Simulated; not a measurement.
**The vacancy V_S in ZnS (F-43m) at charge +2**

Aim: the structure, spin and electronic states of V_S in ZnS (F-43m) with charge +2. The model is a cell of 54 host atoms with 1 S taken out.

Method: plane-wave PAW DFT, r2SCAN; relaxation and single points of a defect supercell at fixed charge in a uniform background.

**1. The structure**

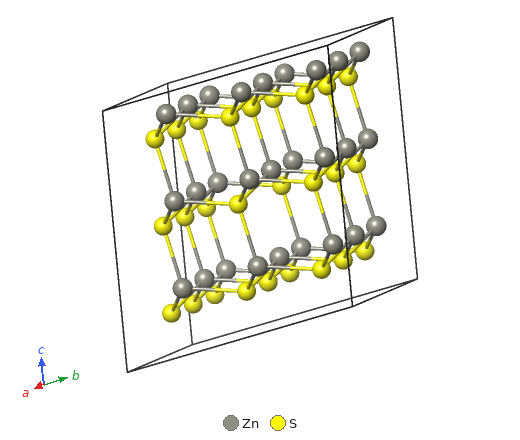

The cell as given, slightly off an axis (zinc grey, sulfur yellow).

The cell holds 53 atoms: 27 Zn and 26 S. Its edges and angles: a = 11.092 Å, b = 11.092 Å, c = 11.092 Å, α = 60.0°, β = 60.0°, γ = 60.0°. It derives from ZnS (space group F-43m). Nearest the centre at fractional (0.250, 0.583, 0.583): Zn34 at 2.26 Å, Zn16 at 2.26 Å, Zn28 at 2.26 Å, Zn32 at 2.26 Å, S15 at 3.70 Å, S11 at 3.70 Å, S47 at 3.70 Å, S6 at 3.70 Å. The cell carries charge +2.

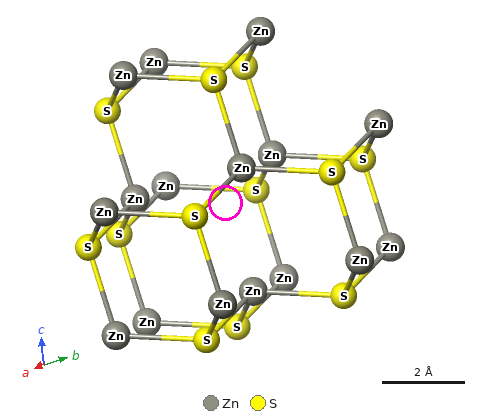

The atoms within 5 Å of the centre. A ring marks the centre wherever it is empty.

The host's dielectric constants go in as inputs: 6.09 for the electrons alone, 9.21 with the ions, computed on the host (DFPT, PBEsol, on the r2SCAN cell), and a cell off the functional's own equilibrium shifts the ionic part.

The relaxed host is scaled by −3.0 % along all axes; the dielectric constants are those of the unstrained host.

The cell's shortest repeat is 11.1 Å.

**2. Geometry, r2SCAN**

Each atom starts 0.05 Å or so off its site in a random direction: a symmetric start keeps its symmetry, and would miss off-centre moves and Jahn–Teller distortions. Forces are taken at one point at (¼, ¼, ¼). The cell holds 2 electrons fewer than the neutral one, with a uniform background that keeps it neutral on the whole.

qp2.relax/input.yaml

```yaml
crystal:
  lattice:
    - [0.0, 7.84291917, 7.84291917]
    - [7.84291917, 0.0, 7.84291917]
    - [7.84291917, 7.84291917, 0.0]
  atoms:
    - { symbol: Zn, position: [0.0, 0.0, 0.0] }
    - { symbol: S, position: [0.25, 0.25, 0.25] }
    - { symbol: Zn, position: [0.0, 0.0, 0.33333333] }
    - { symbol: S, position: [0.25, 0.25, 0.58333333] }
    - { symbol: Zn, position: [0.0, 0.0, 0.66666667] }
    - { symbol: S, position: [0.25, 0.25, 0.91666667] }
    - { symbol: Zn, position: [0.0, 0.33333333, 0.0] }
    - { symbol: S, position: [0.25, 0.58333333, 0.25] }
    - { symbol: Zn, position: [0.0, 0.33333333, 0.33333333] }
    - { symbol: Zn, position: [0.0, 0.33333333, 0.66666667] }
    - { symbol: S, position: [0.25, 0.58333333, 0.91666667] }
    - { symbol: Zn, position: [0.0, 0.66666667, 0.0] }
    - { symbol: S, position: [0.25, 0.91666667, 0.25] }
    - { symbol: Zn, position: [0.0, 0.66666667, 0.33333333] }
    - { symbol: S, position: [0.25, 0.91666667, 0.58333333] }
    - { symbol: Zn, position: [0.0, 0.66666667, 0.66666667] }
    - { symbol: S, position: [0.25, 0.91666667, 0.91666667] }
    - { symbol: Zn, position: [0.33333333, 0.0, 0.0] }
    - { symbol: S, position: [0.58333333, 0.25, 0.25] }
    - { symbol: Zn, position: [0.33333333, 0.0, 0.33333333] }
    - { symbol: S, position: [0.58333333, 0.25, 0.58333333] }
    - { symbol: Zn, position: [0.33333333, 0.0, 0.66666667] }
    - { symbol: S, position: [0.58333333, 0.25, 0.91666667] }
    - { symbol: Zn, position: [0.33333333, 0.33333333, 0.0] }
    - { symbol: S, position: [0.58333333, 0.58333333, 0.25] }
    - { symbol: Zn, position: [0.33333333, 0.33333333, 0.33333333] }
    - { symbol: S, position: [0.58333333, 0.58333333, 0.58333333] }
    - { symbol: Zn, position: [0.33333333, 0.33333333, 0.66666667] }
    - { symbol: S, position: [0.58333333, 0.58333333, 0.91666667] }
    - { symbol: Zn, position: [0.33333333, 0.66666667, 0.0] }
    - { symbol: S, position: [0.58333333, 0.91666667, 0.25] }
    - { symbol: Zn, position: [0.33333333, 0.66666667, 0.33333333] }
    - { symbol: S, position: [0.58333333, 0.91666667, 0.58333333] }
    - { symbol: Zn, position: [0.33333333, 0.66666667, 0.66666667] }
    - { symbol: S, position: [0.58333333, 0.91666667, 0.91666667] }
    - { symbol: Zn, position: [0.66666667, 0.0, 0.0] }
    - { symbol: S, position: [0.91666667, 0.25, 0.25] }
    - { symbol: Zn, position: [0.66666667, 0.0, 0.33333333] }
    - { symbol: S, position: [0.91666667, 0.25, 0.58333333] }
    - { symbol: Zn, position: [0.66666667, 0.0, 0.66666667] }
    - { symbol: S, position: [0.91666667, 0.25, 0.91666667] }
    - { symbol: Zn, position: [0.66666667, 0.33333333, 0.0] }
    - { symbol: S, position: [0.91666667, 0.58333333, 0.25] }
    - { symbol: Zn, position: [0.66666667, 0.33333333, 0.33333333] }
    - { symbol: S, position: [0.91666667, 0.58333333, 0.58333333] }
    - { symbol: Zn, position: [0.66666667, 0.33333333, 0.66666667] }
    - { symbol: S, position: [0.91666667, 0.58333333, 0.91666667] }
    - { symbol: Zn, position: [0.66666667, 0.66666667, 0.0] }
    - { symbol: S, position: [0.91666667, 0.91666667, 0.25] }
    - { symbol: Zn, position: [0.66666667, 0.66666667, 0.33333333] }
    - { symbol: S, position: [0.91666667, 0.91666667, 0.58333333] }
    - { symbol: Zn, position: [0.66666667, 0.66666667, 0.66666667] }
    - { symbol: S, position: [0.91666667, 0.91666667, 0.91666667] }
  host:
    repeats: [3, 3, 3]
    atoms:
      - { symbol: Zn, position: [0.0, 0.0, 0.0] }
      - { symbol: S, position: [0.75, 0.75, 0.75] }
total_charge: 2
basis:
  ecutwfc: 500
  xc_grid: 2
hamiltonian:
  xc: r2scan
  pseudopotentials: { kind: paw, paw: { folder: soft_1 } }
kpoints:
  mp_grid: { grid: [1, 1, 1], shift: [0.25, 0.25, 0.25] }
scf:
  occupations: { method: fixed }
  max_iter: 80
output:
  forces: true
  charged_corrections:
    epsilon: 6.09
    static_epsilon: 9.21
    defect_position: [0.25, 0.583333, 0.583333]
relax:
  f_tol: 0.02
  max_steps: 80
  random_displacement: { amplitude: 0.05, seed: 5643 }
checkpoint:
  write: "../qp2.relax.run"
  compress: false
  write_wavefunctions: true
  write_every: 100000
```

Run with:

```sh
$ dft run input.yaml --threads 4 --pin off --max-ram 15073MiB --backend cpu --events-out ev --progress --plain --runs-dir out
```

Numbers of over 12 decimals in the logs are rounded to 6 here.

Log:

```text
[... repeated set-up lines and file paths are left out, and long positions are rounded to six places ...]
Engine: dft, aarch64-unknown-linux-gnu
Pseudopotentials: kind: paw
Pseudopotential: Zn, paw, valence charge 12, recommended cutoff 500 eV (meta_gga), soft_1/Zn.paw
Pseudopotential: S, paw, valence charge 6, recommended cutoff 500 eV (meta_gga), soft_1/S.paw
Functional definition: r2SCAN
  parameter k0 = 0.174
  parameter k1 = 0.065
  parameter a1 = 4.9479
  exchange = r2scan_x(k0 = k0, k1 = k1, a1 = a1)
  correlation = r2scan_c
Crystal: 53 atoms, lattice volume = 964.858 Å³
Basis set: ecut = 500 eV, 24357 PW (Γ), exchange–correlation on 162×162×162 points (8 copies of the dense FFT grid, shifted against one another)
Bands: 292, of which v1, the nominal top of the filled ones, is band 239 counted from 1 (238 counted from 0)
Symmetry: 1 space group operations
k-points: 1
Non-local potential: Zn, projectors of the file, l = 0: 2, l = 1: 2, l = 2: 3, l = 3: 1
Non-local potential: S, projectors of the file, l = 0: 2, l = 1: 2, l = 2: 1
PAW form: soft (Blöchl's): semilocal exchange-correlation on the pseudo side does not see the compensation charge
PAW frozen core: Zn, regenerated for the run's functional (the file was generated under x = pbe(κ = 0.804, μ = 0.219515), c = pbe(β = 0.066725))
PAW frozen core: S, regenerated for the run's functional (the file was generated under x = pbe(κ = 0.804, μ = 0.219515), c = pbe(β = 0.066725))
PAW one-centre angular grid: Zn, 590 points (default); XC on 160 Gauss nodes
PAW one-centre angular grid: S, 302 points (default); XC on 160 Gauss nodes
Initial density: superposition of atomic densities (chi_scale 0.1, normalization cell, long waves kept (reshape's long-wave potential 0.16 eV rms))
Initial wavefunctions: pseudopotential atomic-orbital guess
Functional: x = r2scan, c = r2scan; τ floored in thin density (d = 2e-4 eV/Å³)
SCF iter   1: F=—  HF=-113407.252155 eV  |F-HF|=—  |Δ(HF+E_count)|=         —  Δρ=7.06e-2  dr2=2.81e1  dr2_τ=4.99e-1  ethr=3.10e-3  ⟨swp⟩=5.0  Hψ=1067  notcnv=0  defer=48
preconditioner: auto → Resta (q_TF=auto, 2.427 Å⁻¹)  ε∞=5.4  [insulator: Δε(μ)=1.058 eV  Ē_g=12.468 eV  n_scr=258 (ndim 8)  ℏωp=26.1 eV  f_vac=0.000  ε∞_Penn≈5.4]
SCF iter   2: F=—  HF=-113401.925249 eV  |F-HF|=—  |Δ(HF+E_count)|=    5.33e0  Δρ=2.01e-2  dr2=3.94e0  dr2_τ=6.56e-2  ethr=3.10e-3  ⟨swp⟩=3.0  Hψ=539  notcnv=0  defer=50
SCF iter   3: F=—  HF=-113401.785697 eV  |F-HF|=—  |Δ(HF+E_count)|=   1.40e-1  Δρ=1.49e-2  dr2=1.82e0  dr2_τ=1.44e-2  ethr=8.24e-4  ⟨swp⟩=2.0  Hψ=536  notcnv=0  defer=51
SCF iter   4: F=—  HF=-113401.875888 eV  |F-HF|=—  |Δ(HF+E_count)|=   9.02e-2  Δρ=1.07e-2  dr2=4.25e0  dr2_τ=1.40e-2  ethr=3.80e-4  ⟨swp⟩=3.0  Hψ=459  notcnv=0  defer=51  recentre
SCF iter   5: F=—  HF=-113401.846777 eV  |F-HF|=—  |Δ(HF+E_count)|=   2.91e-2  Δρ=5.01e-3  dr2=4.97e-1  dr2_τ=3.39e-3  ethr=3.80e-4  ⟨swp⟩=3.0  Hψ=322  notcnv=0  defer=51
SCF iter   6: F=—  HF=-113401.874845 eV  |F-HF|=—  |Δ(HF+E_count)|=   2.81e-2  Δρ=3.03e-3  dr2=3.15e-1  dr2_τ=7.74e-4  ethr=1.04e-4  ⟨swp⟩=3.0  Hψ=484  notcnv=0  defer=51
SCF iter   7: F=—  HF=-113401.858821 eV  |F-HF|=—  |Δ(HF+E_count)|=   1.60e-2  Δρ=2.43e-3  dr2=2.49e-1  dr2_τ=4.76e-4  ethr=6.59e-5  ⟨swp⟩=2.0  Hψ=245  notcnv=0  defer=51
SCF iter   8: F=—  HF=-113401.845618 eV  |F-HF|=—  |Δ(HF+E_count)|=   1.32e-2  Δρ=1.86e-3  dr2=1.94e-1  dr2_τ=4.40e-4  ethr=5.22e-5  ⟨swp⟩=2.0  Hψ=244  notcnv=0  defer=51
SCF iter   9: F=—  HF=-113401.830657 eV  |F-HF|=—  |Δ(HF+E_count)|=   1.50e-2  Δρ=1.44e-3  dr2=1.24e-1  dr2_τ=2.93e-4  ethr=4.06e-5  ⟨swp⟩=2.0  Hψ=245  notcnv=0  defer=51
SCF iter  10: F=—  HF=-113401.816770 eV  |F-HF|=—  |Δ(HF+E_count)|=   1.39e-2  Δρ=9.64e-4  dr2=4.91e-2  dr2_τ=1.30e-4  ethr=2.60e-5  ⟨swp⟩=3.0  Hψ=246  notcnv=0  defer=51
SCF iter  11: F=—  HF=-113401.811855 eV  |F-HF|=—  |Δ(HF+E_count)|=   4.92e-3  Δρ=5.33e-4  dr2=5.75e-3  dr2_τ=3.61e-5  ethr=1.03e-5  ⟨swp⟩=3.0  Hψ=322  notcnv=0  defer=51
SCF iter  12: F=—  HF=-113401.812078 eV  |F-HF|=—  |Δ(HF+E_count)|=   2.23e-4  Δρ=2.73e-4  dr2=2.08e-3  dr2_τ=1.65e-5  ethr=1.20e-6  ⟨swp⟩=3.0  Hψ=481  notcnv=0  defer=51
SCF iter  13: F=—  HF=-113401.813409 eV  |F-HF|=—  |Δ(HF+E_count)|=   1.33e-3  Δρ=2.05e-3  dr2=2.43e-1  dr2_τ=6.94e-4  ethr=4.35e-7  ⟨swp⟩=3.0  Hψ=458  notcnv=0  defer=51  recentre
SCF iter  14: F=—  HF=-113401.813135 eV  |F-HF|=—  |Δ(HF+E_count)|=   2.74e-4  Δρ=5.62e-4  dr2=1.76e-2  dr2_τ=4.38e-5  ethr=4.35e-7  ⟨swp⟩=2.0  Hψ=456  notcnv=0  defer=51
SCF iter  15: F=—  HF=-113401.812400 eV  |F-HF|=—  |Δ(HF+E_count)|=   7.36e-4  Δρ=3.75e-4  dr2=8.12e-3  dr2_τ=1.77e-5  ethr=4.35e-7  ⟨swp⟩=1.0  Hψ=243  notcnv=0  defer=51
SCF iter  16: F=—  HF=-113401.812002 eV  |F-HF|=—  |Δ(HF+E_count)|=   3.97e-4  Δρ=9.65e-5  dr2=1.63e-4  dr2_τ=1.52e-6  ethr=4.35e-7  ⟨swp⟩=1.0  Hψ=243  notcnv=0  defer=51
SCF iter  17: F=—  HF=-113401.812038 eV  |F-HF|=—  |Δ(HF+E_count)|=   3.60e-5  Δρ=2.36e-4  dr2=3.05e-3  dr2_τ=8.70e-6  ethr=3.41e-8  ⟨swp⟩=2.0  Hψ=318  notcnv=0  defer=51
SCF iter  18: F=—  HF=-113401.811998 eV  |F-HF|=—  |Δ(HF+E_count)|=   3.95e-5  Δρ=9.43e-5  dr2=4.72e-4  dr2_τ=2.04e-6  ethr=3.41e-8  ⟨swp⟩=2.0  Hψ=284  notcnv=0  defer=51
SCF iter  19: F=—  HF=-113401.811997 eV  |F-HF|=—  |Δ(HF+E_count)|=   1.22e-6  Δρ=8.23e-5  dr2=3.90e-4  dr2_τ=5.87e-7  ethr=3.41e-8  ⟨swp⟩=1.0  Hψ=243  notcnv=0  defer=51
SCF iter  20: F=—  HF=-113401.811988 eV  |F-HF|=—  |Δ(HF+E_count)|=   9.23e-6  Δρ=4.58e-5  dr2=1.06e-4  dr2_τ=4.99e-7  ethr=3.41e-8  ⟨swp⟩=1.0  Hψ=243  notcnv=0  defer=51
SCF iter  21: F=-113401.811985 eV  HF=-113401.811986 eV  |F-HF|=8.74e-7  |Δ(HF+E_count)|=   2.48e-6  Δρ=6.91e-6  dr2=1.64e-6  dr2_τ=2.88e-8  ethr=2.09e-9  ⟨swp⟩=3.0  Hψ=991  notcnv=0
SCF 1 converged in 21 iterations: F = -113401.811985 eV  dr2 = 1.64e-6
  greatest PAW one-centre occupation: 0.983 electrons in one spin orbital (limit 2), on the Zn atom at site 33 (counted from 0), in its partial waves of l = 2
relax step   1: F+E_penalty+E_count = -113401.81198468 eV  Δ(F+E_penalty+E_count) = +0.000e0 eV  max|allowed force component| = 1.227e0 eV/Å  Δτ_max = 0.0000 Å  (21 SCF iters, dr2 threshold 1.00e-5 eV, accepted)
[... the SCF cycles and remarks between the steps are left out from here to the last step ...]
relax step   2: F+E_penalty+E_count = -113403.03459998 eV  Δ(F+E_penalty+E_count) = -1.223e0 eV  max|allowed force component| = 7.797e-1 eV/Å  Δτ_max = 0.1703 Å  (6 SCF iters, dr2 threshold 9.41e-5 eV, accepted)
relax step   3: F+E_penalty+E_count = -113403.73605921 eV  Δ(F+E_penalty+E_count) = -7.015e-1 eV  max|allowed force component| = 2.624e-1 eV/Å  Δτ_max = 0.1956 Å  (8 SCF iters, dr2 threshold 3.80e-5 eV, accepted)
relax step   4: F+E_penalty+E_count = -113403.84076153 eV  Δ(F+E_penalty+E_count) = -1.047e-1 eV  max|allowed force component| = 1.100e-1 eV/Å  Δτ_max = 0.1495 Å  (8 SCF iters, dr2 threshold 7.80e-6 eV, accepted)
relax step   5: F+E_penalty+E_count = -113403.84579478 eV  Δ(F+E_penalty+E_count) = -5.033e-3 eV  max|allowed force component| = 3.312e-2 eV/Å  Δτ_max = 0.0230 Å  (6 SCF iters, dr2 threshold 1.37e-6 eV, accepted)
relax step   6: F+E_penalty+E_count = -113403.84467280 eV  Δ(F+E_penalty+E_count) = +1.122e-3 eV  max|allowed force component| = 5.125e-2 eV/Å  Δτ_max = 0.0122 Å  (7 SCF iters, rejected (line search))
relax step   7: F+E_penalty+E_count = -113403.84649320 eV  Δ(F+E_penalty+E_count) = -6.984e-4 eV  max|allowed force component| = 2.209e-2 eV/Å  Δτ_max = 0.0060 Å  (7 SCF iters, accepted)
SCF iter   1: F=—  HF=-113403.845617 eV  |F-HF|=—  |Δ(HF+E_count)|=         —  Δρ=2.29e-4  dr2=3.58e-4  dr2_τ=8.81e-4  ethr=3.23e-7  ⟨swp⟩=5.0  Hψ=744  notcnv=0  defer=51
SCF iter   2: F=—  HF=-113403.846405 eV  |F-HF|=—  |Δ(HF+E_count)|=   7.87e-4  Δρ=1.16e-4  dr2=5.84e-5  dr2_τ=1.97e-6  ethr=7.49e-8  ⟨swp⟩=2.0  Hψ=558  notcnv=0  defer=51
SCF iter   3: F=—  HF=-113403.846880 eV  |F-HF|=—  |Δ(HF+E_count)|=   4.76e-4  Δρ=4.00e-5  dr2=1.03e-5  dr2_τ=2.37e-7  ethr=1.22e-8  ⟨swp⟩=2.0  Hψ=446  notcnv=0  defer=46
SCF iter   4: F=—  HF=-113403.846883 eV  |F-HF|=—  |Δ(HF+E_count)|=   2.26e-6  Δρ=2.53e-5  dr2=4.02e-6  dr2_τ=3.93e-8  ethr=2.16e-9  ⟨swp⟩=2.0  Hψ=484  notcnv=0  defer=46
SCF iter   5: F=—  HF=-113403.846881 eV  |F-HF|=—  |Δ(HF+E_count)|=   1.42e-6  Δρ=5.32e-6  dr2=6.71e-7  dr2_τ=6.06e-9  ethr=8.40e-10  ⟨swp⟩=2.0  Hψ=458  notcnv=0  defer=46
SCF iter   6: F=-113403.846881 eV  HF=-113403.846881 eV  |F-HF|=8.15e-9  |Δ(HF+E_count)|=   1.41e-8  Δρ=1.99e-6  dr2=4.74e-8  dr2_τ=6.14e-10  ethr=2.09e-11  ⟨swp⟩=3.0  Hψ=1255  notcnv=0
SCF 8 converged in 6 iterations: F = -113403.846881 eV  dr2 = 4.74e-8
relax step   8: F+E_penalty+E_count = -113403.84688128 eV  Δ(F+E_penalty+E_count) = -3.881e-4 eV  max|allowed force component| = 2.325e-3 eV/Å  Δτ_max = 0.0026 Å  (6 SCF iters, accepted)
NSCF: frozen V_eff on 1 k-points
the band table was solved once a step of the walk had ended and its energy, with any forces and stress, was formed, with the checks that follow a solve (1312 applications of the Hamiltonian). They found nothing against the state; [...]
iter 1 solved again at ethr=9.97e-12 eV; its pass at ethr=3.10e-3 eV (dr2=4.77e-8 eV) is discarded
SCF iter   1: F=—  HF=-113403.846881 eV  |F-HF|=—  |Δ(HF+E_count)|=         —  Δρ=2.00e-6  dr2=4.76e-8  dr2_τ=6.18e-10  ethr=9.97e-12  ⟨swp⟩=1.0  Hψ=811  notcnv=0
SCF iter   2: F=-113403.846881 eV  HF=-113403.846881 eV  |F-HF|=2.44e-9  |Δ(HF+E_count)|=   3.35e-9  Δρ=8.44e-7  dr2=1.67e-8  dr2_τ=1.11e-10  ethr=9.96e-12  ⟨swp⟩=4.0  Hψ=951  notcnv=0
SCF 9 converged in 2 iterations: F = -113403.846881 eV  dr2 = 1.67e-8
NSCF: frozen V_eff on 1 k-points
the band table was solved once a step of the walk had ended and its energy, with any forces and stress, was formed, with the checks that follow a solve (892 applications of the Hamiltonian). They found nothing against the state; [...]
SCF converged after 2 iterations
Free energy (F): -113403.846881 eV
Harris-Foulkes:  -113403.846881 eV  (|F-HF|=2.44e-9)
Internal energy: -113403.846881 eV  (E = F + TS)
E sigma→0 (E₀):  -113403.846881 eV
Fermi energy:    6.572976 eV
--- Per-component energies (eV) ---
  E_band       = 293.267052
  E_kinetic    = 6767.956026
  E_local      = -60974.686821  (includes V_loc(G=0)·N_el)
  E_nonlocal   = 23177.511832
  E_hartree    = 23445.625893
  E_xc         = -4092.516337
  E_vxc        = -3732.585757  (∫ρ·V_xc dr)
  E_paw        = -67767.960203  (= ΣΔE_a)
  E_vpaw       = -12017.603666  (= ΣTr[D̂ρ^β])
  E_aug_tail   = 0.002020  (compensation charges beyond the density's cutoff)
  E_vtau       = 181.417638  (kinetic-family band-sum trace: ∫τ·v_τ [+ j·A + Jᵃ·Aᵃ] dr)
  E_ewald      = -33951.994701
  E_core_change = -7.784590  (= ΣΔE_core)
  E_smearing   = -0.000000  (= −TS)
  E_closure    = 0.000000  (closes the sum)
  E_deformation_potential = 25.631442  (in the stress; not in F)
  Σ components = -113403.846881   (vs F -113403.846881, Δ=0.00e0)
--- Forces (eV/Å), atoms counted from 1 ---
  atom   1  Zn     0.00052084     0.00050691     0.00009503
  atom   2  S     -0.00071054    -0.00169007    -0.00055681
  [... 1 atom left out ...]
  atom   4  S     -0.00012026     0.00058632     0.00160825
  [... 3 atoms left out ...]
  atom   8  S      0.00090410     0.00077515     0.00129803
  [... 4 atoms left out ...]
  atom  13  S     -0.00194398     0.00148428    -0.00134232
  [... 1 atom left out ...]
  atom  15  S     -0.00164326    -0.00157342    -0.00015167
  atom  16  Zn     0.00097769     0.00043951     0.00076218
  [... 4 atoms left out ...]
  atom  21  S      0.00028421    -0.00218206    -0.00058717
  [... 3 atoms left out ...]
  atom  25  S      0.00133273    -0.00141035    -0.00084732
  [... 2 atoms left out ...]
  atom  28  Zn     0.00065974     0.00069249    -0.00013179
  [... 3 atoms left out ...]
  atom  32  Zn     0.00079064    -0.00046145     0.00098555
  [... 1 atom left out ...]
  atom  34  Zn     0.00045913    -0.00044583    -0.00075641
  [... 19 atoms left out ...]
  max |Σ_I F_I| component: 2.53e-4 eV/Å
--- Charged-cell corrections in eV (Makov–Payne, q = +2.000 e, ε = 9.210) ---
  F (periodic)     = -113403.846881  (uncorrected; the corrections below are reported, never added to it)
  E_corr1          = +0.913988  (monopole, q²α_M/2εL)
  F Makov-Payne    = -113402.932893  (F + E_corr1; no measured alignment; for a localised charge, not one spread in a band: unchecked)
  no potential alignment in this run, which stands beside a crystal: run the host's input off dft write-host-input, and read the two finished runs by dft place-levels (neither reads a slab, a wire or a sheet, whose cell leaves a vacuum)
--- Band table (eV) ---
  k-point 0: bands = ["-7.7081", "-7.2810", "-7.0966", "-7.0964", [... 284 left out ...] "13.9246", "13.9247", "13.9960", "13.9965"]
--- Relaxed structure (8 steps of the walk, 7 accepted, 0 SCFs on fresh bases) ---
  F+E_penalty+E_count = -113403.84688128 eV   max|allowed force component| = 2.325e-3 eV/Å
  atoms:
    - { symbol: Zn, position: [0.000566, -0.000198, -0.000213] }
    - { symbol: S, position: [0.248796, 0.250222, 0.250203] }
    [... 1 atom left out ...]
    - { symbol: S, position: [0.246762, 0.252934, 0.580164] }
    [... 3 atoms left out ...]
    - { symbol: S, position: [0.246743, 0.580177, 0.252961] }
    [... 4 atoms left out ...]
    - { symbol: S, position: [0.247433, 0.919410, 0.253062] }
    [... 1 atom left out ...]
    - { symbol: S, position: [0.247058, 0.919493, 0.580453] }
    - { symbol: Zn, position: [-0.049797, 0.682812, 0.682927] }
    [... 4 atoms left out ...]
    - { symbol: S, position: [0.586023, 0.252988, 0.580837] }
    [... 3 atoms left out ...]
    - { symbol: S, position: [0.585949, 0.580796, 0.253131] }
    [... 2 atoms left out ...]
    - { symbol: Zn, position: [0.349529, 0.283577, 0.682860] }
    [... 3 atoms left out ...]
    - { symbol: Zn, position: [0.349471, 0.682909, 0.283616] }
    [... 1 atom left out ...]
    - { symbol: Zn, position: [0.349500, 0.682906, 0.682915] }
    [... 19 atoms left out ...]
```

Wall time 3.5 min (4 threads of Arm Neoverse V2, shared host); peak memory 2.2 GiB.

(Part 1 of 2 ends here.)

[Logs are printed without paths, hosts, clocks, repeated set-up lines and the standing remarks that a program may print on its own settings, such as how far it seeks lower states.]

[Hosts, paths, dates, database ids (printed as entryN), source tags and the programs' standing remarks are cut or masked in the printed files.]

[A defect's name tells the site on which it was built; relaxed atoms can leave that site.]

[For some hosts the program warned that the k-mesh of the response run may be too coarse for force constants and the static dielectric constant; such warnings are not shown here.]
